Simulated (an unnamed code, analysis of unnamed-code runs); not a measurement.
# A defect in a sheet: Sc_Sn in monolayer SnS2, part 3 of 3

Question: what does Sc_Sn cost in monolayer SnS2, which spin state does it take, and where do its states lie against the vacuum level? Model: a cell of 27 host atoms with 1 Sn taken out and 1 Sc put in, with vacuum above and below.

unnamed code; plane-wave PAW DFT, LDA; supercells relaxed in a periodic cell with vacuum, the primitive cell and the final single points with the Coulomb interaction cut along the normal.

So far. Step 4 (Band edges against the vacuum level): The band edges were searched for over the zone, on the density of this mesh. The valence top lies 6.88 eV and the conduction bottom 5.42 eV below the vacuum level: a gap of 1.45 eV. Step 5 (Relaxing the neutral defect): With the common shift of the atoms taken out, the largest displacement is 0.05 Å, and the sheet with its defect is 0.02 Å thicker than the perfect one.

## Step 6: Energies and states on the vacuum scale

Level of this step: plane-wave PAW DFT, LDA, Coulomb cut-off along the normal; single point of a defect in a monolayer on the structure relaxed with LDA (unnamed code).

Single points with the cut-off give energies without the images along the normal, and levels against the vacuum; the images in the plane remain.

The cell differs from the one that the last finished run ended in (c 17.000 → 33.000 Å).

The input, q0_M1.point.lda/input.yaml:

```yaml
crystal:
  lattice:
    - [10.85129821, -8.5e-07, 0.0]
    - [-5.42564836, 9.39750034, 0.0]
    - [0.0, 0.0, 33.0]
  atoms:
    - { symbol: Sn, position: [0.33582894, 0.33603522, 0.49993208] }
    - { symbol: S, position: [0.11214617, 0.22128377, 0.45541814] }
[... 10 atom lines left out ...]
    - { symbol: Sc, position: [0.6666141, 0.66682564, 0.49996194] }
    - { symbol: S, position: [0.44335186, 0.55515767, 0.45520898] }
    - { symbol: S, position: [0.55492255, 0.44354235, 0.54469457] }
[... 2 atom lines left out ...]
    - { symbol: S, position: [0.55489132, 0.77839129, 0.54467655] }
[... 4 atom lines left out ...]
    - { symbol: S, position: [0.77812781, 0.55509763, 0.45522014] }
[... 3 atom lines left out ...]
    - { symbol: S, position: [0.88992714, 0.77843512, 0.54465161] }
  periodic: [true, true, false]
basis:
  ecutwfc: 420
  xc_grid: 2
hamiltonian:
  xc: lda
kpoints:
  mp_grid: { grid: [2, 2, 1] }
magnetization:
  spin_polarized: true
  initial_magnetization: 1
  spin_locking: { lock_magnetization: hard }
scf:
  occupations: { method: fermi_dirac, width: 0.01 }
  max_iter: 80
output:
  forces: true
  eigenvalues: true
  eigenstates: { localisation: true }
  populations: true
  band_densities: [{ bands: [v1, v1] }, { bands: [c1, c1] }]
  dos: { e_range: [-4, 4], de: 0.05, method: smearing }
  write_density: true
  write_potential: true
  volumetric_format: npy
checkpoint:
  write: "../q0_M1.point.lda.run"
  compress: false
  write_wavefunctions: false
  write_every: 100000
```

On the command line:

```sh
$ dft run input.yaml --threads 4 --pin off --max-ram 10362MiB --backend cpu --events-out ev --progress --plain --runs-dir out
```

Numbers of over 12 decimals in the logs are rounded to 6 here.

The log of the run:

```text
[...]
Crystal: 27 atoms, lattice volume = 3365.177 Å³
Basis set: ecut = 420 eV, 65631 PW (Γ), exchange–correlation on 150×150×450 points (8 copies of the dense FFT grid, shifted against one another)
Bands: 143, of which v1, the nominal top of the filled ones, is band 116 counted from 1 (115 counted from 0)
Symmetry: 1 space group operations
[...]
k-points: 4
[...]
Starting moments: Σ|m| = 1 μB on 27 of 27 sites
[...]
SCF iter   1: F=—  HF=-64780.166226 eV  |F-HF|=—  |Δ(HF+E_count)|=         —  Δρ=7.67e-3 (↑7.67e-3 ↓7.34e-3)  dr2=1.12e1  dr2_m=6.54e-3  M=1.000 μB ∫|m|=1.017 μB  β_m=0.30  ethr=3.10e-3  ⟨swp⟩=9.5  Hψ=6198  notcnv=0  defer=113
[...]
SCF iter  15: F=-64788.701530 eV  HF=-64788.701530 eV  |F-HF|=1.31e-10  |Δ(HF+E_count)|=  1.75e-10  Δρ=4.73e-8 (↑4.73e-8 ↓4.57e-8)  dr2=1.10e-10  dr2_m=5.42e-11  M=1.000 μB ∫|m|=1.056 μB  ethr=1.44e-12  ⟨swp⟩=9.0  Hψ=6513  notcnv=0
SCF 1 converged in 15 iterations: F = -64788.701530 eV  dr2 = 1.10e-10
[...]
SCF converged after 15 iterations
[...]
Magnetization: 1.0000 μB (116.0000 up, 115.0000 down)
Absolute magnetization: 1.0551 μB (∫|ρ↑−ρ↓|, with the PAW one-centre terms)
[...]
Per-site moments (μB) at R_I (Å): [(0.000282912, 1.045098), (0.022964, 1.049234), (0.023073, 1.049186), [... 24 left out ...]
Free energy (F): -64788.701530 eV
[...]
Internal energy: -64788.695219 eV  (E = F + TS)
E sigma→0 (E₀):  -64788.698374 eV
Entropy (-TS):   -0.006311 eV (-0.234 meV/atom)
Fermi energy:    -6.943212 (↑ -6.202175, ↓ -6.972194) eV
[...]
--- Forces (eV/Å), atoms counted from 1 ---
  atom   1  Sn    -0.00302262    -0.00575694    -0.00042054
  atom   2  S     -0.00230399     0.00144538    -0.00050082
  [... 7 atoms left out ...]
  atom  10  Sn     0.00391853    -0.00399394    -0.00343072
  [... 2 atoms left out ...]
  atom  13  Sc    -0.00069547    -0.00091442    -0.00036676
  atom  14  S      0.00404416     0.00301626    -0.00369648
  atom  15  S     -0.00044462     0.00320125     0.00153536
  [... 2 atoms left out ...]
  atom  18  S      0.00285455    -0.00205191     0.00260354
  [... 3 atoms left out ...]
  atom  22  Sn     0.00285876     0.00218231    -0.00125627
  atom  23  S     -0.00219134     0.00201748    -0.00238714
  [... 2 atoms left out ...]
  atom  26  S     -0.00037487    -0.00411787    -0.00238598
  atom  27  S     -0.00294375    -0.00071964     0.00189197
  max |Σ_I F_I| component: 2.81e-6 eV/Å
--- Band table (eV; the first three rows and the last of 8) ---
[...]
[... further k-points left out ...]
  ° read free of the cell's end (the report's vacuum.weakly_bound_levels)
--- Löwdin populations: 27 sites ---
  site symbol       q [e]    m [muB]
     0     Sn     13.2411    -0.0057
     1      S      6.2838     0.0309
  [... 7 atoms left out ...]
     9     Sn     13.2411    -0.0057
  [... 2 atoms left out ...]
    12     Sc     10.1456    -0.0087
    13      S      6.3523     0.0775
    14      S      6.3524     0.0773
  [... 2 atoms left out ...]
    17      S      6.3524     0.0774
  [... 3 atoms left out ...]
    21     Sn     13.2411    -0.0057
    22      S      6.3522     0.0781
  [... 2 atoms left out ...]
    25      S      6.3522     0.0780
    26      S      6.3524     0.0781
  spilling = 0.006066 (of n_electrons = 231.000000)
--- Band densities, each state counted as filled ---
  window                                       electrons  max residual (eV)  cut levels
  bands: [v1, v1]                    1.000000 + 1.000000             2.9e-4           2
  bands: [c1, c1]                    1.000000 + 1.000000             3.9e-4           2
```

Run time: 2.8 min. Hardware: 4 threads of Intel Xeon Platinum 8259CL at 2.50GHz (Skylake/Cascade Lake), shared host; peak memory 7.4 GiB; 11 min of CPU time.

With the cut-off the largest force on the relaxed structure is 0.007 eV/Å, so the structure stays at rest.

States next to the filling edge at the first k-point, on the run's own zero (eigenstates.tsv). The participation number counts the atoms that a state is spread over, of 27; bands count from 0.

| spin | band | energy (eV) | occupation | participation | largest share on | share |
| --- | --- | --- | --- | --- | --- | --- |
| down | 110 | -7.114 | 1.00 | 13.7 | S21 | 0.10 |
| down | 111 | -7.054 | 1.00 | 20.8 | S18 | 0.06 |
| down | 112 | -7.054 | 1.00 | 20.8 | S24 | 0.06 |
| down | 113 | -7.022 | 0.99 | 14.0 | S14 | 0.10 |
| down | 114 | -6.984 | 0.77 | 12.8 | S18 | 0.12 |
| down | 115 | -6.984 | 0.76 | 12.8 | S15 | 0.13 |
| down | 116 | -5.193 | 0.00 | 15.5 | Sc13 | 0.17 |
| down | 117 | -5.193 | 0.00 | 15.5 | Sc13 | 0.17 |
| down | 118 | -4.954 | 0.00 | 15.0 | Sn7 | 0.13 |
| down | 119 | -4.788 | 0.00 | 18.4 | S2 | 0.09 |
| down | 120 | -4.788 | 0.00 | 18.4 | S9 | 0.10 |
| up | 110 | -7.162 | 1.00 | 13.7 | S21 | 0.10 |
| up | 111 | -7.107 | 1.00 | 21.1 | S18 | 0.06 |
| up | 112 | -7.107 | 1.00 | 21.1 | S27 | 0.06 |
| up | 113 | -7.083 | 1.00 | 14.0 | S14 | 0.10 |
| up | 114 | -7.050 | 1.00 | 12.8 | S18 | 0.12 |
| up | 115 | -7.050 | 1.00 | 12.9 | S15 | 0.13 |
| up | 116 | -5.216 | 0.00 | 15.7 | Sc13 | 0.16 |
| up | 117 | -5.216 | 0.00 | 15.7 | Sc13 | 0.16 |
| up | 118 | -4.980 | 0.00 | 15.0 | Sn7 | 0.13 |
| up | 119 | -4.812 | 0.00 | 18.4 | S2 | 0.10 |
| up | 120 | -4.812 | 0.00 | 18.4 | S9 | 0.08 |

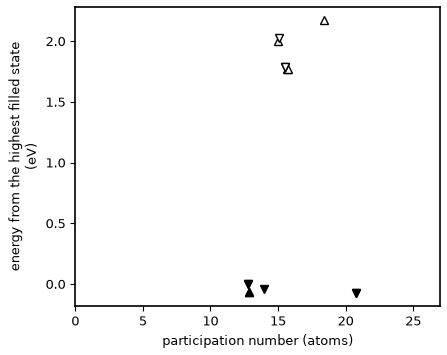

States next to the filling edge at the first k-point: energy against spread. Filled marks are occupied, open marks empty; triangles up and down are the spins.

Valence electrons by atom (Löwdin), nearest atoms first, with the excess over far atoms of the same element, which can also hold differences between inequivalent host sites (the log counts sites from 0):

| atom | distance from the centre (Å) | electrons | excess |
| --- | --- | --- | --- |
| Sc13 | 0.00 | 10.146 | - |
| S15 | 2.56 | 6.352 | 0.069 |
| S27 | 2.56 | 6.352 | 0.069 |
| S23 | 2.56 | 6.352 | 0.069 |
| S18 | 2.57 | 6.352 | 0.069 |
| S14 | 2.57 | 6.352 | 0.069 |
| S26 | 2.57 | 6.352 | 0.069 |
| Sn10 | 3.59 | 13.241 | -0.008 |

The largest moments in the atoms' spheres: S27 0.06, S23 0.06, S26 0.06, S14 0.06, S18 0.06, S15 0.06 μB.

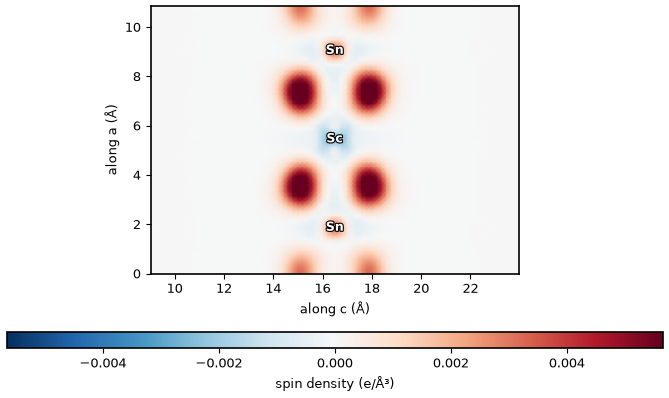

Spin density in the ca plane at fractional y = 0.667, through the centre, with atoms of Sn and Sc within 0.45 Å of it. The far vacuum is left out of the map.

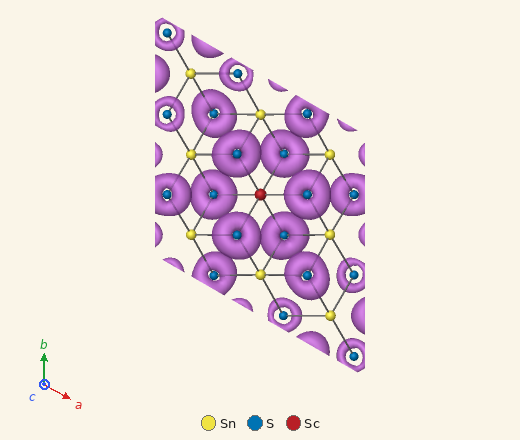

Surface of spin density = 0.007 e/Å³, which holds about 50 % of the integral of its size.

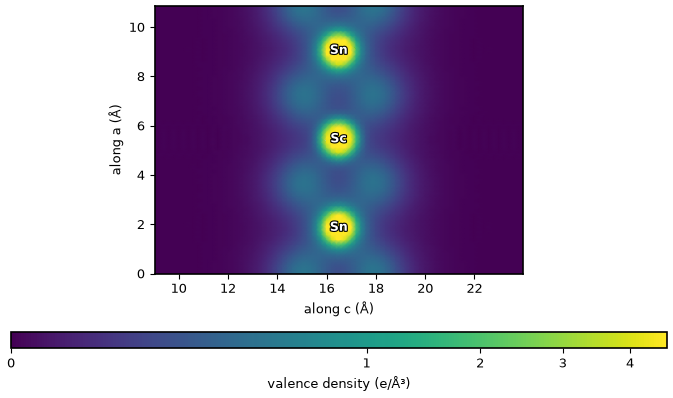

Valence density in the ca plane at fractional y = 0.667, through the centre, with atoms of Sn and Sc within 0.45 Å of it. It is the smooth field of the valence electrons, not physical close to the nuclei. The colour scale is stretched toward low values. The far vacuum is left out of the map.

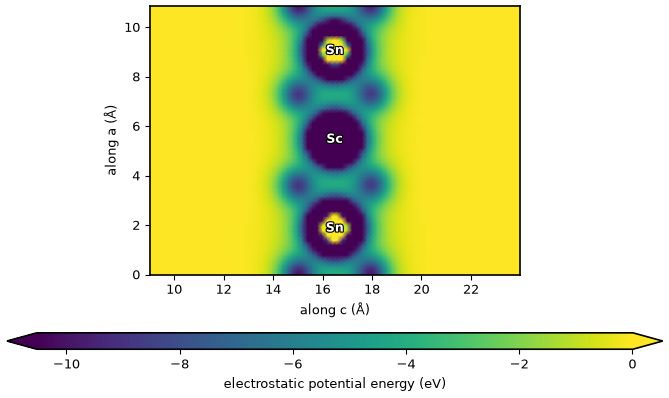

Electrostatic potential energy in the ca plane at fractional y = 0.667, through the centre, with atoms of Sn and Sc within 0.45 Å of it. With pseudopotentials it is smooth inside the atoms' cores, unlike the true potential. The far vacuum is left out of the map.

Formation energy from total energies, with Sn (alpha-Sn (diamond)) and Sc (hcp) as references:

| total moment (μB) | formation energy (eV) |
| --- | --- |
| 1 | -2.18 |
| 3 | -0.66 |

At the limits that the elements set: -3.37 eV (S-rich) and -2.18 eV (Sn-rich); other compounds of these elements are not counted.

## Step 7: Outcome

| Item | Value |
| --- | --- |
| valence top of the perfect sheet below vacuum | 6.88 eV |
| gap of the perfect sheet (LDA) | 1.45 eV |
| largest displacement, common shift taken out | 0.05 Å |
| atoms nearest to the centre | Sc 0.00, S 2.56, S 2.56, S 2.56, S 2.57, S 2.57, S 2.57 Å |
| formation energy, elements as references (LDA) | -2.18 eV |
| moment of the lowest state among those obtained | 1 μB |
| levels over 0.1 eV inside the gap, on about a quarter of the atoms or fewer | 0 |

Under LDA the neutral defect costs -2.18 eV against the perfect sheet and the elements' reference phases, so it is downhill from them, lowest with the moment held at 1 μB; the state with 3 μB lies 1.52 eV higher. At the first k-point no level inside the gap and clear of its edges is confined to about a quarter of the atoms or fewer. Keep in mind: the images lie 10.9 Å apart in the plane; semilocal functionals make the gap too small and spread bound carriers; Kohn–Sham levels are not transition levels, and excitons, strong in sheets, are left out; a free-standing sheet, no substrate.

[Logs are printed without paths, hosts, clocks, repeated set-up lines and the standing remarks that a program may print on its own settings, such as how far it seeks lower states.]

[Hosts, paths, dates, database ids (printed as entryN), source tags and the programs' standing remarks are cut or masked in the printed files.]

[Maps of the electrostatic potential energy from the unnamed code leave out the sawtooth potential of an applied field or a dipole correction, so their vacuum need not be flat.]
